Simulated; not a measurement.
PbF₂: field-gradient calculation (part 1 of 2)

System: PbF₂ (Pnma, 12 atoms in the cell).
Method: DFT, r2SCAN, plane-wave PAW, default files, scalar-relativistic, no spin polarisation.

The structure derives from an entry of the Crystallography Open Database. It belongs to a series of runs on one base structure; here: functional r2SCAN. Figures and captions count atoms from 1; the log counts them from 0 in places.

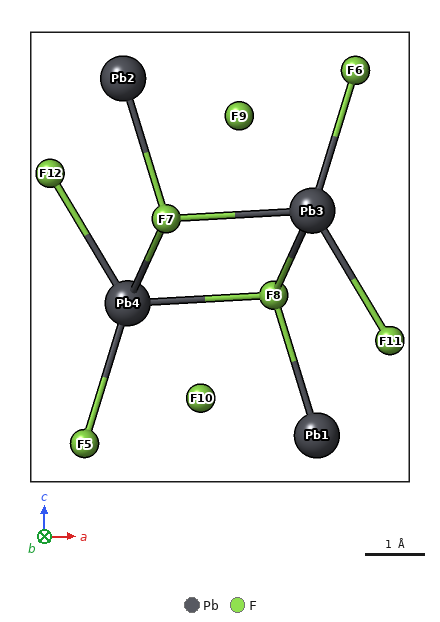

Figure 1. The structure (ball-and-stick view of the cell of the calculation, along the b axis; atoms are numbered from 1 in the order of the input).

**Input**
```yaml
crystal:
  lattice:
    - [6.42689, 0.0, 0.0]
    - [0.0, 3.89098, 0.0]
    - [0.0, 0.0, 7.63574]
  atoms:
    - { symbol: Pb, position: [0.756, 0.75, 0.103] }
    - { symbol: Pb, position: [0.244, 0.25, 0.897] }
    - { symbol: Pb, position: [0.744, 0.25, 0.603] }
    - { symbol: Pb, position: [0.256, 0.75, 0.397] }
    - { symbol: F, position: [0.142, 0.75, 0.085] }
    - { symbol: F, position: [0.858, 0.25, 0.915] }
    - { symbol: F, position: [0.358, 0.25, 0.585] }
    - { symbol: F, position: [0.642, 0.75, 0.415] }
    - { symbol: F, position: [0.551, 0.75, 0.814] }
    - { symbol: F, position: [0.449, 0.25, 0.186] }
    - { symbol: F, position: [0.949, 0.25, 0.314] }
    - { symbol: F, position: [0.051, 0.75, 0.686] }
kpoints:
  mp_grid: { grid: [4, 7, 4] }
scf:
  occupations: { method: fermi_dirac, width: 0.01 }
hamiltonian:
  xc: r2scan
  pseudopotentials: { kind: paw }
output:
  forces: true
  stress: true
  populations: true
  efg: { contact_densities: true }
  write_density: true
  write_potential: true
  elf: true
  volumetric_format: npy
```

Hardware: 1 thread of Arm Neoverse V2, 128 GiB of memory available, shared host.

Launched with:
```bash
dft run input.yaml --threads 1 --pin off --max-ram 3072MiB --backend cpu --events-out ev --progress --plain --runs-dir out
```

**The program's output**
```
Pb: output.efg is read without spin–orbit coupling, which moves field gradients at and beside such atoms by some per cent and up to a factor of two; PAW files take it under magnetization.noncollinear and magnetization.spin_orbit
Engine: dft, aarch64-unknown-linux-gnu
Pseudopotentials: kind: paw
Pseudopotential: Pb, paw, valence charge 14, recommended cutoff 500 eV (meta_gga), Pb.paw
Pseudopotential: F, paw, valence charge 7, recommended cutoff 500 eV (meta_gga), F.paw
Functional definition: r2SCAN
  parameter k0 = 0.174
  parameter k1 = 0.065
  parameter a1 = 4.9479
  exchange = r2scan_x(k0 = k0, k1 = k1, a1 = a1)
  correlation = r2scan_c
Crystal: 12 atoms, lattice volume = 190.946 Å³
Basis set: ecut = 500 eV, 4831 PW (Γ), exchange–correlation on 192×120×240 points (64 copies of the dense FFT grid, shifted against one another)
Bands: 68, of which v1, the nominal top of the filled ones, is band 56 counted from 1 (55 counted from 0)
Symmetry: 8 space group operations
Space group: Pnma (ITA 62), of the structure as read, at distance tolerance 5.8e-5 Å
k-points: 36 of 112
Non-local potential: Pb, projectors of the file, l = 0: 2, l = 1: 2, l = 2: 2, l = 3: 2
Non-local potential: F, projectors of the file, l = 0: 2, l = 1: 2, l = 2: 1
PAW form: soft (Blöchl's): semilocal exchange-correlation on the pseudo side does not see the compensation charge
PAW frozen core: Pb, regenerated for the run's functional (the file was generated under x = pbe(κ = 0.804, μ = 0.2195149727645171), c = pbe(β = 0.06672455060314922))
PAW frozen core: F, regenerated for the run's functional (the file was generated under x = pbe(κ = 0.804, μ = 0.2195149727645171), c = pbe(β = 0.06672455060314922))
PAW one-centre angular grid: Pb, 590 points (default); XC on 160 Gauss nodes
PAW one-centre angular grid: F, 302 points (default); XC on 160 Gauss nodes
Initial density: superposition of atomic densities (neutral atoms: chi_scale 0, normalization atom), corrected by the library's trained network
Initial wavefunctions: pseudopotential atomic-orbital guess
Functional: x = r2scan, c = r2scan; τ floored in thin density (d = 2e-4 eV/Å³)
SCF iter   1: F=—  HF=-54168.503683 eV  |F-HF|=—  |Δ(HF+E_count)|=         —  Δρ=9.61e-3  dr2=1.65e-1  dr2_τ=2.20e-1  ethr=1.77e-3  ⟨swp⟩=6.5  Hψ=9750  notcnv=0  defer=1
preconditioner: auto → Resta (q_TF=auto, 2.496 Å⁻¹)  ε∞=3.8  [insulator: Δε(μ)=4.874 eV  Ē_g=17.086 eV  σ=0.010 eV  W_gap=1.00  n_scr=44 (ndim 8)  ℏωp=28.4 eV  f_vac=0.024  D(μ)=0.00/eV (n_scr^D=0)  ε∞_Penn≈3.8]
SCF iter   2: F=—  HF=-54168.603574 eV  |F-HF|=—  |Δ(HF+E_count)|=   9.99e-2  Δρ=4.16e-3  dr2=1.73e-2  dr2_τ=3.14e-3  ethr=1.47e-4  ⟨swp⟩=2.1  Hψ=5029  notcnv=0  defer=260
SCF iter   3: F=—  HF=-54168.601513 eV  |F-HF|=—  |Δ(HF+E_count)|=   2.06e-3  Δρ=1.55e-3  dr2=3.60e-3  dr2_τ=3.51e-4  ethr=1.54e-5  ⟨swp⟩=3.1  Hψ=4090  notcnv=0  defer=260
SCF iter   4: F=—  HF=-54168.600947 eV  |F-HF|=—  |Δ(HF+E_count)|=   5.65e-4  Δρ=5.12e-4  dr2=2.52e-4  dr2_τ=4.17e-5  ethr=3.21e-6  ⟨swp⟩=2.3  Hψ=3549  notcnv=0  defer=260
SCF iter   5: F=—  HF=-54168.600976 eV  |F-HF|=—  |Δ(HF+E_count)|=   2.86e-5  Δρ=1.94e-4  dr2=4.16e-5  dr2_τ=6.26e-6  ethr=2.25e-7  ⟨swp⟩=2.0  Hψ=4143  notcnv=0  defer=260
SCF iter   6: F=—  HF=-54168.600996 eV  |F-HF|=—  |Δ(HF+E_count)|=   1.97e-5  Δρ=5.00e-5  dr2=2.49e-6  dr2_τ=4.95e-7  ethr=3.71e-8  ⟨swp⟩=2.0  Hψ=4204  notcnv=0  defer=260
SCF iter   7: F=—  HF=-54168.600998 eV  |F-HF|=—  |Δ(HF+E_count)|=   2.43e-6  Δρ=1.11e-5  dr2=2.16e-7  dr2_τ=1.17e-8  ethr=2.22e-9  ⟨swp⟩=2.0  Hψ=4204  notcnv=0  defer=260
SCF iter   8: F=-54168.600998 eV  HF=-54168.600998 eV  |F-HF|=3.30e-9  |Δ(HF+E_count)|=   3.58e-8  Δρ=2.06e-6  dr2=8.12e-9  dr2_τ=4.68e-10  ethr=8.93e-11  ⟨swp⟩=13.8  Hψ=18107  notcnv=0
SCF 1 converged in 8 iterations: F = -54168.600998 eV  dr2 = 8.12e-9
  greatest PAW one-centre occupation: 0.983 electrons in one spin orbital (limit 2), on the Pb atom at site 1 (counted from 0), in its partial waves of l = 2
SCF converged after 8 iterations
Free energy (F): -54168.600998 eV
Harris-Foulkes:  -54168.600998 eV  (|F-HF|=3.30e-9)
Internal energy: -54168.600998 eV  (E = F + TS)
E sigma→0 (E₀):  -54168.600998 eV
Fermi energy:    8.084953 eV
--- Per-component energies (eV) ---
  E_band       = -474.126858
  E_kinetic    = 2802.464050
  E_local      = -8204.944742  (includes V_loc(G=0)·N_el)
  E_nonlocal   = 1985.758039
  E_hartree    = 3119.780582
  E_xc         = -1473.552845
  E_vxc        = -1515.762628  (∫ρ·V_xc dr)
  E_paw        = -43336.823386  (= ΣΔE_a)
  E_vpaw       = -1891.015333  (= ΣTr[D̂ρ^β])
  E_aug_tail   = 0.008234  (compensation charges beyond the density's cutoff)
  E_vtau       = 109.807892  (kinetic-family band-sum trace: ∫τ·v_τ [+ j·A + Jᵃ·Aᵃ] dr)
  E_ewald      = -9064.901806
  E_core_change = 3.610877  (= ΣΔE_core)
  E_smearing   = -0.000000  (= −TS)
  E_closure    = 0.000000  (closes the sum)
  Σ components = -54168.600998   (vs F -54168.600998, Δ=0.00e0)
--- Forces (eV/Å), atoms counted from 1 ---
  atom   1  Pb    -0.07874328     0.00000000    -0.02729086
  atom   2  Pb     0.07874328    -0.00000000     0.02729086
  atom   3  Pb     0.07874328    -0.00000000    -0.02729086
  atom   4  Pb    -0.07874328     0.00000000     0.02729086
  atom   5  F     -0.12172024    -0.00000000    -0.46243984
  atom   6  F      0.12172024     0.00000000     0.46243984
  atom   7  F      0.12172024    -0.00000000    -0.46243984
  atom   8  F     -0.12172024     0.00000000     0.46243984
  atom   9  F     -0.10150940     0.00000000     0.15871696
  atom  10  F      0.10150940    -0.00000000    -0.15871696
  atom  11  F      0.10150940     0.00000000     0.15871696
  atom  12  F     -0.10150940    -0.00000000    -0.15871696
  max |Σ_I F_I| component: 6.94e-17 eV/Å
--- Stress (GPa, compression-positive) ---
       -1.433670      -0.000000       0.000000
       -0.000000      -1.541841      -0.000000
        0.000000      -0.000000      -1.935828
  P = ⅓ Tr σ = -1.6371 GPa (-16.371 kbar)
--- PAW observables at the nuclei: V_zz in 10²¹ V/m², potentials from the cell's mean, atoms counted from 1 ---
  atom   1  Pb V_zz =    -7.402603   η = 0.3758   by run symmetry: allowed
            electrostatic potential = -17478.466442 V   contact ρ = 16525936.100607 e/Å³
  atom   2  Pb V_zz =    -7.402603   η = 0.3758   by run symmetry: allowed
            electrostatic potential = -17478.466442 V   contact ρ = 16525936.100607 e/Å³
  atom   3  Pb V_zz =    -7.402603   η = 0.3758   by run symmetry: allowed
            electrostatic potential = -17478.466442 V   contact ρ = 16525936.100607 e/Å³
  atom   4  Pb V_zz =    -7.402603   η = 0.3758   by run symmetry: allowed
            electrostatic potential = -17478.466442 V   contact ρ = 16525936.100607 e/Å³
  atom   5  F  V_zz =    +1.320169   η = 0.4578   by run symmetry: allowed
            electrostatic potential = -741.758682 V   contact ρ = 3121.640650 e/Å³
  atom   6  F  V_zz =    +1.320169   η = 0.4578   by run symmetry: allowed
            electrostatic potential = -741.758682 V   contact ρ = 3121.640650 e/Å³
  atom   7  F  V_zz =    +1.320169   η = 0.4578   by run symmetry: allowed
            electrostatic potential = -741.758682 V   contact ρ = 3121.640650 e/Å³
  atom   8  F  V_zz =    +1.320169   η = 0.4578   by run symmetry: allowed
            electrostatic potential = -741.758682 V   contact ρ = 3121.640650 e/Å³
  atom   9  F  V_zz =    +1.558656   η = 0.9114   by run symmetry: allowed
            electrostatic potential = -742.447960 V   contact ρ = 3121.386312 e/Å³
  atom  10  F  V_zz =    +1.558656   η = 0.9114   by run symmetry: allowed
            electrostatic potential = -742.447960 V   contact ρ = 3121.386312 e/Å³
  atom  11  F  V_zz =    +1.558656   η = 0.9114   by run symmetry: allowed
            electrostatic potential = -742.447960 V   contact ρ = 3121.386312 e/Å³
  atom  12  F  V_zz =    +1.558656   η = 0.9114   by run symmetry: allowed
            electrostatic potential = -742.447960 V   contact ρ = 3121.386312 e/Å³
--- Band table (eV; the first three rows and the last of 36) ---
  k-point 0: bands = ["-17.0962", "-16.9979", "-16.8547", "-16.8501", "-15.8547", "-15.8409", "-15.8393", "-15.8148", "-9.4746", "-9.4473", "-9.4410", "-9.4190", "-9.4050", "-9.3886", "-9.3831", "-9.3769", "-9.3713", "-9.3588", "-9.3587", "-9.3417", "-9.3342", "-9.3283", "-9.3203", "-9.3122", "-9.3016", "-9.3010", "-9.3004", "-9.2476", "-0.9695", "-0.9450", "-0.4619", "0.6707", "1.9416", "1.9966", "2.1196", "2.2968", "2.3128", "2.6207", "2.7180", "2.9183", "2.9713", "3.0306", "3.4859", "3.5659", "3.5786", "3.7125", "3.8113", "3.8892", "3.9135", "3.9224", "3.9710", "3.9810", "4.1271", "5.2240", "5.3831", "5.7080", "10.4618", "11.3034", "12.2022", "12.2351", "12.6786", "13.3815", "13.5529", "13.9346", "13.9646", "14.0324", "14.0347", "14.3953"]
  k-point 1: bands = ["-17.0824", "-17.0131", "-16.8533", "-16.8498", "-15.8589", "-15.8558", "-15.8231", "-15.8125", "-9.4719", "-9.4482", "-9.4426", "-9.4153", "-9.4151", "-9.3946", "-9.3806", "-9.3705", "-9.3646", "-9.3612", "-9.3549", "-9.3430", "-9.3404", "-9.3288", "-9.3277", "-9.3159", "-9.3009", "-9.2987", "-9.2855", "-9.2517", "-0.9740", "-0.6895", "-0.5676", "0.3693", "1.9655", "2.0691", "2.0928", "2.3013", "2.4907", "2.4948", "2.6285", "2.9402", "2.9472", "2.9927", "3.4671", "3.5328", "3.6870", "3.8010", "3.8549", "3.9037", "3.9125", "3.9483", "3.9767", "3.9896", "4.1894", "5.1348", "5.4206", "5.5846", "10.6457", "11.6301", "11.7536", "12.3192", "12.8172", "13.4121", "13.4493", "13.6651", "13.8589", "13.9940", "14.0192", "14.3477"]
```

The run behind this (12 atoms in its input) needed 90 s on one thread of Arm Neoverse V2. The machine was shared, and the program was a development build.
